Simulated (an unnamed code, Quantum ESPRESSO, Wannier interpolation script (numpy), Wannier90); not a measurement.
# AlFe3: cost and accuracy of the Hall conductivities

Aim: repeat the whole chain for AlFe3 with tighter settings, and see what each step buys.

Main program and level: unnamed code; PBE, plane waves, spinors with spin–orbit coupling; Wannier interpolation.

### 1. The structure

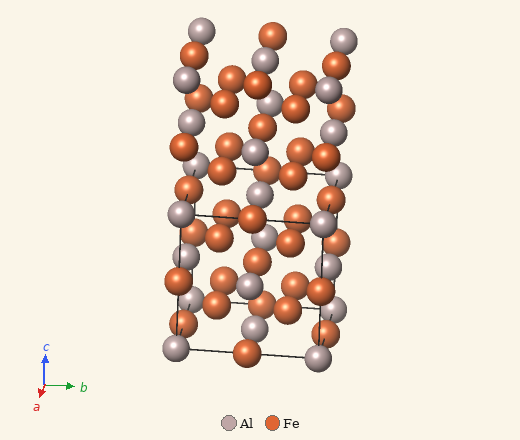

The starting structure, seen slightly off an axis (aluminium light grey, iron orange). 1×1×2 cells are drawn. This picture shows the conventional cell, with its axes. Some periodic images of atoms are drawn too.

Structure file:

```cif
data_structure
_symmetry_space_group_name_H-M 'P 1'
_symmetry_Int_Tables_number 1
_cell_length_a 4.0830
_cell_length_b 4.0830
_cell_length_c 4.0830
_cell_angle_alpha 60.000
_cell_angle_beta 60.000
_cell_angle_gamma 60.000
_cell_volume 48.13
loop_
_atom_site_label
_atom_site_type_symbol
_atom_site_fract_x
_atom_site_fract_y
_atom_site_fract_z
_atom_site_occupancy
Al1 Al 0.00000 0.00000 0.00000 1
Fe2 Fe 0.50000 0.50000 0.50000 1
Fe3 Fe 0.25000 0.25000 0.25000 1
Fe4 Fe 0.75000 0.75000 0.75000 1
```

The cell is taken from the Materials Project. The cell comes from a database of computed structures and need not be a phase that has been made.

### 2. SCF on spinors, the unnamed code

Without spin–orbit coupling the anomalous Hall conductivity of a collinear magnet vanishes, so the run uses two-component states. It also sets the energy scale for the windows of the Wannier step. With the coupling on, the direction of the moments lowers the symmetry and decides which components may be finite. A path through the zone is solved too, as a test for the model.

Starting order: parallel moments, majority spin along (0.00, 0.00, 1.00).

Contents of input.yaml:

```yaml
crystal:
  lattice:
    - [0.0, 2.8871421494, 2.8871421494]
    - [2.8871421494, 0.0, 2.8871421494]
    - [2.8871421494, 2.8871421494, 0.0]
  atoms:
    - { symbol: Al, position: [0.0, 0.0, 0.0] }
    - { symbol: Fe, position: [0.5, 0.5, 0.5], spin: 2.8, spin_axis: [0.0, 0.0, 1.0] }
    - { symbol: Fe, position: [0.25, 0.25, 0.25], spin: 2.8, spin_axis: [0.0, 0.0, 1.0] }
    - { symbol: Fe, position: [0.75, 0.75, 0.75], spin: 2.8, spin_axis: [0.0, 0.0, 1.0] }
kpoints:
  mp_grid: { grid: [5, 5, 5] }
  band_path:
    path:
      - [0.0, 0.0, 0.0]
      - [0.5, 0.0, 0.5]
      - [0.625, 0.25, 0.625]
      - [0.375, 0.375, 0.75]
      - [0.0, 0.0, 0.0]
      - [0.5, 0.5, 0.5]
    npoints: 15
scf:
  occupations: { method: fermi_dirac, width: 0.05 }
  n_extra_bands: 37
  max_iter: 120
hamiltonian:
  xc: pbe
  pseudopotentials: { kind: nc_fr }
magnetization:
  noncollinear: true
  spin_orbit: true
basis:
  ecutwfc: 860.0
output:
  write_bands: true
  eigenvalues: true
checkpoint:
  write: ck
```

Run with:

```console
dft run input.yaml --threads 16 --pin off --max-ram 30720MiB --backend cpu --events-out ev --progress --plain --runs-dir out
```

Numbers of over 12 decimals in the logs are rounded to 6 here.

The log of the run:

```text
Warning: basis.ecutwfc = 860 eV is below the records' recommended 1224.512381 eV, and the density's cutoff is lower with it unless basis.ecutrho_ratio is high enough to keep the records' density cutoff: compare with a run at a higher cutoff
scf.n_extra_bands = 37 over 51 filled bands (N_el = 51.0): the run solves 88 bands
Engine: dft, x86_64-unknown-linux-gnu
Pseudopotentials: kind: nc_fr
[...]
k-point 0: bands = [... 47 lower, 15.0023, 15.0028, 16.7601, 16.7834, 16.8083, 17.4869, 17.4876, 17.6061, ... 33 higher]
  k-point 1: bands = [... 47 lower, 15.0398, 15.0461, 16.3311, 16.4449, 16.4524, 17.4566, 17.4662, 17.5531, ... 33 higher]
  k-point 2: bands = [... 47 lower, 14.9492, 14.9582, 15.6929, 15.7797, 15.8735, 15.8922, 17.2670, 17.2676, ... 33 higher]
  k-point 17: bands = [... 47 lower, 15.1593, 15.1639, 15.1999, 15.4814, 15.6835, 15.7612, 16.1537, 16.3293, ... 33 higher]
[key lines of the parts left out:]
SCF converged after 20 iterations
Magnetization: |M| = 6.2623 μB,  M = (-0.0000, +0.0000, +6.2623) μB
Free energy (F): -10290.980433 eV
Fermi energy:    15.820615 eV
```

Run time: 9.1 s. Hardware: 16 threads of Intel Xeon 6975P-C (Granite Rapids), shared host; peak memory 2.7 GiB.

This step gave:

| Item | Value |
| --- | --- |
| Fermi energy | 15.82 eV |
| magnetization | 6.262 μB |

The run ends ferromagnetic, in the typed pattern.

The cutoff lies under the one recommended for these potentials, to save time; total energies need not be converged at it.

### 3. Overlaps and projections

The dense sums are done on a tight-binding model made from this coarse mesh. The frozen window covers the Fermi energy, where the model has to be best; the outer window reaches high to give the trial orbitals states to project on.

Trial orbitals: Al 3s, Al 3p, Fe 4s, Fe 4p and Fe 3d (62 spinor functions). The windows are counted from the Fermi energy of the run before: outer to 47.4 eV above it, frozen to 2.0 eV.

input.yaml, the sections that differ from step 2:

```yaml
kpoints:
  mp_grid: { grid: [5, 5, 5] }
checkpoint:
  read: ck
  post_process_only: true
output:
  wannier:
    kmesh: [4, 4, 4]
    projections:
      - { species: Al, l: s, shell: 3 }
      - { species: Al, l: p, shell: 3 }
      - { species: Fe, l: s, shell: 4 }
      - { species: Fe, l: p, shell: 4 }
      - { species: Fe, l: d, shell: 3 }
    seedname: w
    disentanglement:
      window: [6.06, 63.2]
      frozen_window: [6.06, 17.82]
      conv_tol: 1.0e-07
      mix: 0.5
    minimise: true
    conv_tol: 1.0e-05
    max_iter: 1500
    write_tb: true
    ahc: { kmesh: [16, 16, 16], sigma_tolerance_s_per_cm: 25.0 }
# crystal, scf, hamiltonian, magnetization, basis: as in step 2
```

The log of the run:

```text
[...]
Fe: the file doesn't list 4p, so it is added from the neutral free atom
[...]
Crystal: 4 atoms, lattice volume = 48.132 Å³
Basis set: ecut = 860 eV, 2733 PW (Γ)
Bands: 88, of which v1, the nominal top of the filled ones, is band 51 counted from 1 (50 counted from 0)
Symmetry: 8 space group operations + 8 with time reversal
[...]
k-points: 18 of 125 (time reversal used)
[...]
WARN: <dir> 1552 periodic images of 1552 elements of H(R) lie 4.88e-4 to 1.95e-3 Å beyond their element's nearest image, near the 9.77e-4 Å window within which an element is shared among its images; whether they share it moves the interpolated H(k) by 4.2e-2 eV (Frobenius norm, root mean square over the Brillouin zone); at the model's own mesh points H(k) does not change
[key lines of the parts left out:]
Magnetization: |M| = 6.2623 μB,  M = (-0.0000, +0.0000, +6.2623) μB
Free energy (F): -10290.980433 eV
Fermi energy:    15.820615 eV
```

Wall time 51 s (16 threads); peak memory 5.6 GiB.

Read from the output:

```
gauge-invariant spread                         : 36.27 Å²
total spread                                   : 44.81 Å²
line searches of the spread                    : 62
subspace iterations                            : 297
mean miss of frozen states between mesh points : 0.01112 eV
```

The run warns that some states missed the solver's threshold; the test on the path below shows whether that reached the model.

### 4. Interpolation on dense meshes

The Berry curvature peaks sharply where spin–orbit coupling splits states near the Fermi energy, so the sum is repeated on finer meshes, and a temperature smooths the occupation step.

A script picks the subspace from the projections, lowers the spread by a short descent, and takes spin and orbital operators from the orthonormalised projections. Pairs of states closer than 0.02 eV are damped in the spin and orbital sums (the key broadening serves the optics alone). Meshes are rounded to multiples of the Wannier mesh, and the results are averaged over the point group, which imposes its zeros and equalities. The tops of the windows are set anew from the energies on the Wannier mesh. Vectors are given as (σ_yz, σ_zx, σ_xy). The axis is that of the majority spin, which the programs print as a positive magnetization (up less down electrons); the magnetic moment of electrons points against their spin, so papers that count along it give the other sign.

Contents of berry.in:

```
seed = w
model = projections
fermi_energy = 15.82061
temperature = 300
threads = 16
electrons = 27
moments = 0.000 0.000 -0.064  -0.000 -0.000 2.350  0.000 -0.000 1.974  0.000 0.000 1.974
meshes = 28 28 28  64 64 64  96 96 96
reduce_mesh = true
outer_window = 6.06 63.18
frozen_window = 6.06 17.82
subspace_iterations = 15
spread_steps = 150
start = atomic
broadening = 0.05
plane = -0.0 -0.5 -0.5  0 1 0  0 0 1
plane_points = 61
node_window = 0.2
node_mesh = 10
tight_binding_limit = true
bands_file = bands.tsv
path = 0 0 0  0.5 0 0.5  0.625 0.25 0.625  0.375 0.375 0.75  0 0 0  0.5 0.5 0.5
check_window = 1.5
```

Run with:

```console
python berry.py berry.in
```

The log of the run:

```text
Wannier interpolation of Berry-phase quantities

 bands 166, functions 62, k-points 64 (4 4 4), neighbours 8
 states in the outer window: 124 to 141; frozen: 32 to 38
 subspace: Omega_I = 36.7370 A^2 after 15 iterations; least singular value of the projections 8.79e-02; spread descent 19 steps; share on the trial orbitals 0.9836
 total spread 61.3974 A^2
   n      centre (A)                     spread (A^2)
   1    0.0000    0.0000    0.0000     1.1645
   2    0.0000    0.0000    0.0000     1.1595
   3    0.0000    0.0000    0.0000     1.2114
   4    0.0000    0.0000    0.0000     1.2137
   5    0.0000    0.0000    0.0000     1.2114
   6    0.0000    0.0000    0.0000     1.2134
[...]
sums are averaged over 16 operations of the point group (8 with time reversal)
 Fermi level of the model for 27 electrons at 300 K: 15.7971 eV (-24 meV from the typed one)

 bands on the path within 1.5 eV of the Fermi level: miss against the run's own, r.m.s. 11.3 meV, largest 87 meV (2179 levels)
 model ready after 26 s

 anomalous Hall conductivity at the Fermi level (S/cm)
   mesh            T = 0: yz          zx          xy    |  T: yz          zx          xy       seconds   points summed
   28   28   28          0.0         0.0      -341.1  |         0.0         0.0      -499.3      13.9     21952
   64   64   64          0.0         0.0      -416.4  |         0.0         0.0      -512.7      14.0     22336
   96   96   96          0.0         0.0      -256.9  |         0.0         0.0      -493.8      50.5     68032
 mesh 28 28 28: spin Hall z:xy x:yz y:zx    -150.8      58.2      92.9; orbital    2179.2    2239.2    2189.2; Nernst   0.000   0.000  -4.079
 mesh 64 64 64: spin Hall z:xy x:yz y:zx    -150.4      58.0     106.3; orbital    2175.9    2235.7    2188.1; Nernst   0.000   0.000  -4.359
 mesh 96 96 96: spin Hall z:xy x:yz y:zx    -150.8      62.9     104.3; orbital    2176.2    2237.5    2188.3; Nernst   0.000   0.000  -4.099
 without the off-diagonal position elements, mesh 64 64 64, at T:         0.0         0.0      -510.5
 largest part removed by the averaging on the shifted mesh 28 28 28 (noise of model and mesh): ahc 21, shc 19, ohc 11

 at the Fermi level, T = 300 K: states below 27.000, density of states 4.093 /eV a cell
 anomalous Nernst conductivity yz zx xy (A/(m K)):     0.000     0.000    -4.099
 plasma energies xx yy zz (eV):    4.492    4.492    4.481
 spin moment of the model (muB):    0.000    0.000    6.392
 orbital moment about the atoms (muB):   0.0000   0.0000   0.2184
 spin Hall conductivity ((hbar/e) S/cm); rows current, columns field
   x         0.0        0.0        0.0
             0.0        0.0       62.9
             0.0     -104.3        0.0
   y         0.0        0.0      -62.9
             0.0        0.0        0.0
           104.3        0.0        0.0
   z         0.0     -150.8        0.0
           150.8        0.0        0.0
             0.0        0.0        0.0
 orbital (atom-centred) Hall conductivity ((hbar/e) S/cm); rows current, columns field
   x         0.0        0.0        0.0
             0.0        0.0     2237.5
             0.0    -2188.3        0.0
   y         0.0        0.0    -2237.5
             0.0        0.0        0.0
          2188.3        0.0        0.0
   z         0.0     2176.2        0.0
         -2176.2        0.0        0.0
             0.0        0.0        0.0
[...]
curvature map on 61 x 61 points: largest |Omega| x y z (A^2)      339.5      240.9      230.3

 touching points of neighbouring bands within 0.2 eV: 40 found (18 s; the search isn't exhaustive)
    k (fractional)              lower band  E-EF (eV)  Chern number
   0.3184   0.0095   0.3279       26       0.102 line or unresolved
   0.0095   0.3184   0.3279       26       0.102 line or unresolved
   0.4285   0.4285   0.2972       26      -0.061 line or unresolved
   0.2909  -0.3171   0.0000       27      -0.184 line or unresolved
  -0.3171   0.2909   0.0000       27      -0.184 line or unresolved
  -0.3614  -0.0155  -0.3769       26       0.024 line or unresolved
  -0.0155  -0.3614  -0.3769       26       0.024 line or unresolved
   0.4313  -0.1562   0.0000       27      -0.136 line or unresolved
  -0.1562   0.4313   0.0000       27      -0.136 line or unresolved
   0.4188  -0.0001   0.4188       28       0.012 line or unresolved
  -0.0001   0.4188   0.4188       28       0.012 line or unresolved
  -0.4094  -0.4271   0.0000       28       0.021 line or unresolved
  -0.4271  -0.4094   0.0000       28       0.021 line or unresolved
   0.0235   0.3845   0.4079       26      -0.004 line or unresolved
   0.3845   0.0235   0.4079       26      -0.004 line or unresolved
   0.4270   0.4270   0.0177       28       0.021 line or unresolved
   0.2720   0.2720  -0.4016       26      -0.187 line or unresolved
  -0.2720   0.3264   0.0000       26      -0.187 line or unresolved
   0.3264  -0.2720   0.0000       26      -0.187 line or unresolved
   0.1853   0.4423   0.0000       27      -0.052 line or unresolved
   0.4423   0.1853   0.0000       27      -0.052 line or unresolved
   0.4423   0.4423   0.2570       27      -0.052 line or unresolved
   0.0838  -0.4106   0.4310       29      -0.048 line or unresolved
  -0.4106   0.0838   0.4310       29      -0.048 line or unresolved
   0.3174  -0.2887   0.0287       26      -0.190 line or unresolved
  -0.2887   0.3174   0.0287       26      -0.190 line or unresolved
   0.2365  -0.4985  -0.2620       29      -0.093 line or unresolved
  -0.4985   0.2365  -0.2620       29      -0.093 line or unresolved
   0.3230   0.3230  -0.4307       27      -0.099 line or unresolved
   0.3171   0.3171  -0.3920       27      -0.184 line or unresolved
   0.4847  -0.2762   0.2085       29      -0.081 line or unresolved
  -0.2761   0.4847   0.2085       29      -0.081 line or unresolved
  -0.1562  -0.1562   0.4125       27      -0.136 line or unresolved
  -0.4470   0.0520   0.1062       28      -0.065 line or unresolved
   0.0520  -0.4470   0.1062       28      -0.065 line or unresolved
  -0.4512  -0.4512   0.0000       29       0.028 line or unresolved
  -0.1853  -0.1853   0.2570       27      -0.052 line or unresolved
  -0.2720  -0.2720   0.4016       26      -0.187 line or unresolved
   0.4648   0.4199  -0.0449       29      -0.004 line or unresolved
   0.4199   0.4648  -0.0449       29      -0.004 line or unresolved

 done after 142 s
```

Run time: 2.4 min. Hardware: 16 threads; peak memory 1.1 GiB.

Counting electrons on the dense mesh moves the Fermi energy by -24 meV from the typed one; the mesh and smearing of the self-consistent run and the miss of the model all enter. All sums of the script use the moved value.

The model follows the run's bands within 1.5 eV of the Fermi energy to 11 meV r.m.s. and 87 meV at worst, inside the 50 and 400 meV that were set as limits.

On the meshes from coarse to fine the Hall conductivity along the spin axis at 300 K reads -499, -513 and -494 S/cm. The last step changes it by about 4 %.

On the meshes from coarse to fine the spin Hall component z:xy at 300 K reads -151, -150 and -151 (hbar/e) S/cm. The last step changes it by under 1 %, so at the Fermi energy the sum has settled for this model.

T = 300 K, mesh [96, 96, 96]. The anomalous Hall conductivity, xy by shift of the Fermi energy, zero at the neutral filling:

| shift of the Fermi energy (eV) | anomalous Hall conductivity, xy (S/cm) |
| --- | --- |
| -1.4 | -334 |
| -1.2 | -72.6 |
| -1.0 | -50.8 |
| -0.8 | -496 |
| -0.6 | -1169 |
| -0.4 | -943 |
| -0.2 | -390 |
| 0.0 | -494 |
| 0.2 | -92.2 |
| 0.4 | -152 |
| 0.6 | -180 |
| 0.8 | -91 |
| 1.0 | -95.6 |
| 1.2 | -242 |
| 1.4 | -364 |

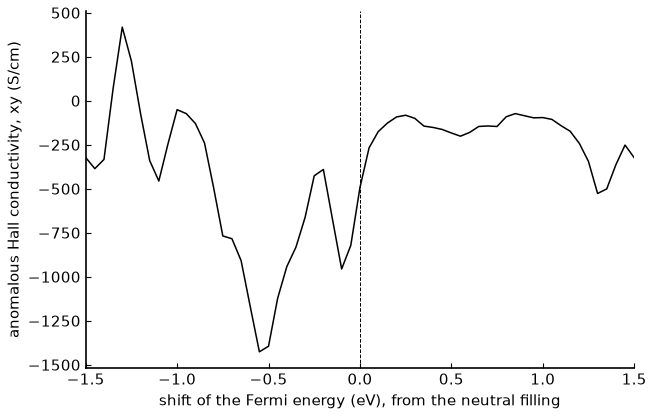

Anomalous Hall conductivity, xy against shift of the Fermi energy.

T = 300 K, mesh [96, 96, 96]. The spin Hall conductivity, z:xy by shift of the Fermi energy, zero at the neutral filling:

| shift of the Fermi energy (eV) | spin Hall conductivity, z:xy ((hbar/e) S/cm) |
| --- | --- |
| -1.4 | 8.50 |
| -1.2 | -120 |
| -1.0 | -2.4 |
| -0.8 | 83.8 |
| -0.6 | 364 |
| -0.4 | -146 |
| -0.2 | -88.1 |
| 0.0 | -151 |
| 0.2 | -19.1 |
| 0.4 | -4.7 |
| 0.6 | 19.8 |
| 0.8 | 70 |
| 1.0 | 55.1 |
| 1.2 | 94.2 |
| 1.4 | 247 |

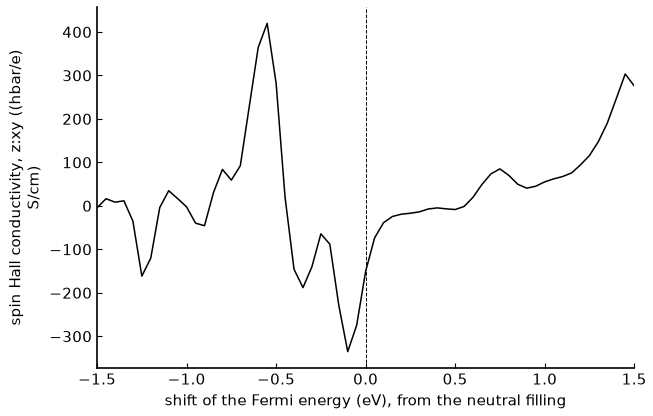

Spin Hall conductivity, z:xy against shift of the Fermi energy.

### 5. Self-consistent run, the unnamed code

The chain is run anew with the cutoff, the self-consistent mesh and the top of the frozen window raised together, so their effects aren't told apart.

Starting order: parallel moments, majority spin along (0.00, 0.00, 1.00).

input.yaml, the sections that differ from step 3:

```yaml
kpoints:
  mp_grid: { grid: [6, 6, 6] }
  band_path:
    path:
      - [0.0, 0.0, 0.0]
      - [0.5, 0.0, 0.5]
      - [0.625, 0.25, 0.625]
      - [0.375, 0.375, 0.75]
      - [0.0, 0.0, 0.0]
      - [0.5, 0.5, 0.5]
    npoints: 15
basis:
  ecutwfc: 980.0
output:
  write_bands: true
  eigenvalues: true
checkpoint:
  write: ck
# crystal, scf, hamiltonian, magnetization: as in step 3
```

Run with:

```console
dft run input.yaml --threads 16 --pin off --max-ram 30720MiB --backend cpu --events-out ev --progress --plain --runs-dir out
```

The log of the run:

```text
[...]
Crystal: 4 atoms, lattice volume = 48.132 Å³
Basis set: ecut = 980 eV, 3383 PW (Γ)
Bands: 88, of which v1, the nominal top of the filled ones, is band 51 counted from 1 (50 counted from 0)
Symmetry: 8 space group operations + 8 with time reversal
[...]
k-points: 30 of 216 (time reversal used)
[...]
k-point 0: bands = [... 47 lower, 14.9723, 14.9727, 16.7785, 16.8015, 16.8267, 17.5122, 17.5131, 17.6254, ... 33 higher]
  k-point 1: bands = [... 47 lower, 15.0196, 15.0263, 16.4635, 16.5638, 16.5754, 17.5015, 17.5108, 17.5875, ... 33 higher]
  k-point 2: bands = [... 47 lower, 14.9836, 14.9867, 16.0214, 16.0664, 16.0872, 16.2323, 17.3605, 17.3702, ... 33 higher]
  k-point 29: bands = [... 47 lower, 14.8806, 14.9325, 15.1169, 15.1195, 15.6092, 15.8497, 15.8793, 16.2944, ... 33 higher]
[key lines of the parts left out:]
SCF converged after 17 iterations
Magnetization: |M| = 6.4194 μB,  M = (-0.0000, +0.0000, +6.4194) μB
Free energy (F): -10293.944071 eV
Fermi energy:    15.844382 eV
```

Wall time 13 s (16 threads); peak memory 3.1 GiB; 3.2 min of CPU time.

Read from the output:

* Fermi energy: 15.84 eV
* magnetization: 6.419 μB

The run ends ferromagnetic, in the typed pattern.

Against the run before, the free energy moves by -741 meV an atom.

### 6. Wannier functions

The Wannier step is made anew for this run.

Trial orbitals: Al 3s, Al 3p, Fe 4s, Fe 4p and Fe 3d (62 spinor functions). The windows are counted from the Fermi energy of the run before: outer to 47.4 eV above it, frozen to 3.0 eV.

input.yaml, the sections that differ from step 5:

```yaml
kpoints:
  mp_grid: { grid: [6, 6, 6] }
checkpoint:
  read: ck
  post_process_only: true
output:
  wannier:
    kmesh: [4, 4, 4]
    projections:
      - { species: Al, l: s, shell: 3 }
      - { species: Al, l: p, shell: 3 }
      - { species: Fe, l: s, shell: 4 }
      - { species: Fe, l: p, shell: 4 }
      - { species: Fe, l: d, shell: 3 }
    seedname: w
    disentanglement:
      window: [6.06, 63.22]
      frozen_window: [6.06, 18.84]
      conv_tol: 1.0e-07
      mix: 1.0
    minimise: true
    conv_tol: 1.0e-05
    max_iter: 1500
    write_tb: true
    ahc: { kmesh: [16, 16, 16], sigma_tolerance_s_per_cm: 25.0 }
# crystal, scf, hamiltonian, magnetization, basis: as in step 5
```

The log of the run:

```text
[...]
Fe: the file doesn't list 4p, so it is added from the neutral free atom
[...]
Crystal: 4 atoms, lattice volume = 48.132 Å³
Basis set: ecut = 980 eV, 3383 PW (Γ)
Bands: 88, of which v1, the nominal top of the filled ones, is band 51 counted from 1 (50 counted from 0)
Symmetry: 8 space group operations + 8 with time reversal
[...]
k-points: 30 of 216 (time reversal used)
[...]
k-point 0: bands = [... 47 lower, 14.9723, 14.9727, 16.7785, 16.8015, 16.8267, 17.5122, 17.5131, 17.6254, ... 33 higher]
  k-point 1: bands = [... 47 lower, 15.0196, 15.0263, 16.4635, 16.5638, 16.5754, 17.5015, 17.5108, 17.5875, ... 33 higher]
  k-point 2: bands = [... 47 lower, 14.9836, 14.9867, 16.0214, 16.0664, 16.0872, 16.2323, 17.3605, 17.3702, ... 33 higher]
  k-point 29: bands = [... 47 lower, 14.8806, 14.9325, 15.1169, 15.1195, 15.6092, 15.8497, 15.8793, 16.2944, ... 33 higher]
[...]
[key lines of the parts left out:]
Magnetization: |M| = 6.4194 μB,  M = (+0.0000, -0.0000, +6.4194) μB
Free energy (F): -10293.944071 eV
Fermi energy:    15.844382 eV
```

It took 57 s on 16 threads; peak memory 6.3 GiB; 11 min of CPU time.

Numbers from this step:

```
gauge-invariant spread                         : 36.67 Å²
total spread                                   : 45.30 Å²
line searches of the spread                    : 63
subspace iterations                            : 153
mean miss of frozen states between mesh points : 0.01409 eV
```

The run warns that some states missed the solver's threshold; the test on the path below shows whether that reached the model.

(Part 1 of 3 ends here.)

[Logs and program files are shortened in this print: banners, set-up blocks, solver, clock and traceback lines can be left out without a mark of their own.]

[Logs are printed without paths, hosts, clocks, repeated set-up lines and the standing remarks that a program may print on its own settings, such as how far it seeks lower states.]

[Hosts, paths, dates, database ids (printed as entryN), source tags and the programs' standing remarks are cut or masked in the printed files.]

[Where a cell is said to come from a database of computed structures, the database is the Materials Project.]

[Lattice constants of own cells that a recipe calls measured were typed without a cited source.]

[This study's Quantum ESPRESSO runs used version 7.5.]
